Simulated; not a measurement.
The coordinates of a crystal:

```yaml
crystal:
  lattice:
    - [3.71418, 0.00000, 0.00000]
    - [0.00000, 4.36096, 0.00000]
    - [0.00000, 0.00000, 12.30729]
  atoms:
    - { symbol: B, position: [0.00000, 0.00000, 0.32970] }
    - { symbol: B, position: [0.50000, 0.00000, 0.17030] }
    - { symbol: Bi, position: [0.00000, 0.00000, 0.00000] }
    - { symbol: B, position: [0.00000, 0.50000, 0.82970] }
    - { symbol: B, position: [0.50000, 0.50000, 0.67030] }
    - { symbol: Bi, position: [0.00000, 0.50000, 0.50000] }
    - { symbol: B, position: [0.50000, 0.00000, 0.82970] }
    - { symbol: B, position: [0.00000, 0.00000, 0.67030] }
    - { symbol: Bi, position: [0.50000, 0.00000, 0.50000] }
    - { symbol: B, position: [0.50000, 0.50000, 0.32970] }
    - { symbol: B, position: [0.00000, 0.50000, 0.17030] }
    - { symbol: Bi, position: [0.50000, 0.50000, 0.00000] }
```

Question: Give a crystallographic description of this input.

Answer: The material is BiB₂. The symmetry is that of Fmmm (No. 69), on a face-centred orthorhombic lattice. One cell contains 4 Bi, 8 B, 12 atoms in all. The numbers of neighbours within bonding distance are Bi 8 and B 2.

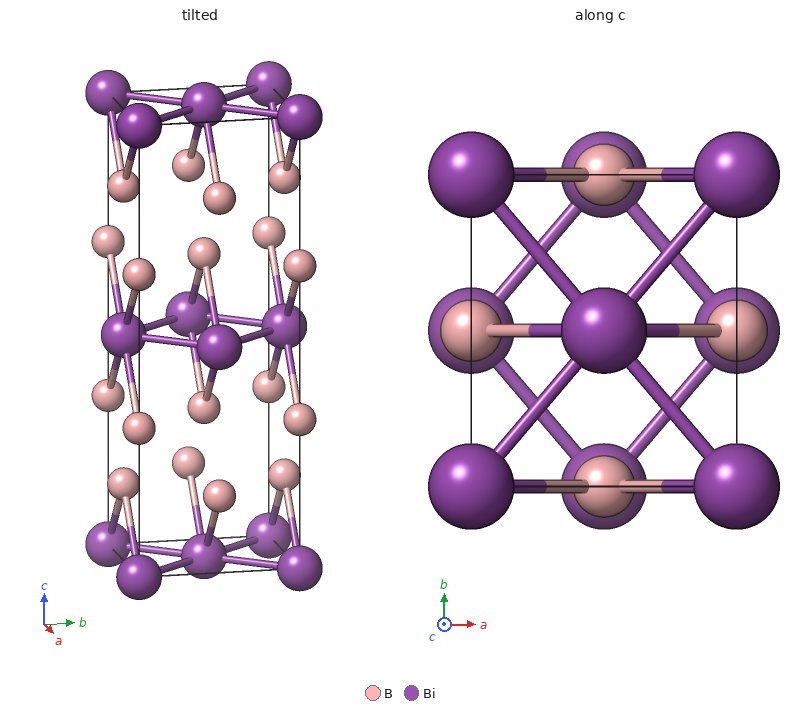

Structure drawing (ball-and-stick), viewed slightly off an axis and along the c axis. The parallelepiped is the conventional unit cell.

It goes back to a structure listed in the Materials Project, with elements exchanged, so it need not be a known form of the compound. The cell was then strained or its atoms displaced on purpose. It went into a calculation with the program.

At this level of theory the cell isn't at rest (forces up to 1.4 eV/Å), so its distances can differ from those at equilibrium, the more so the softer the solid.

Time and hardware: the PBEsol single point behind this (3 atoms in its input) took 28 s of wall time on one thread (processor not recorded). The program was a development build.
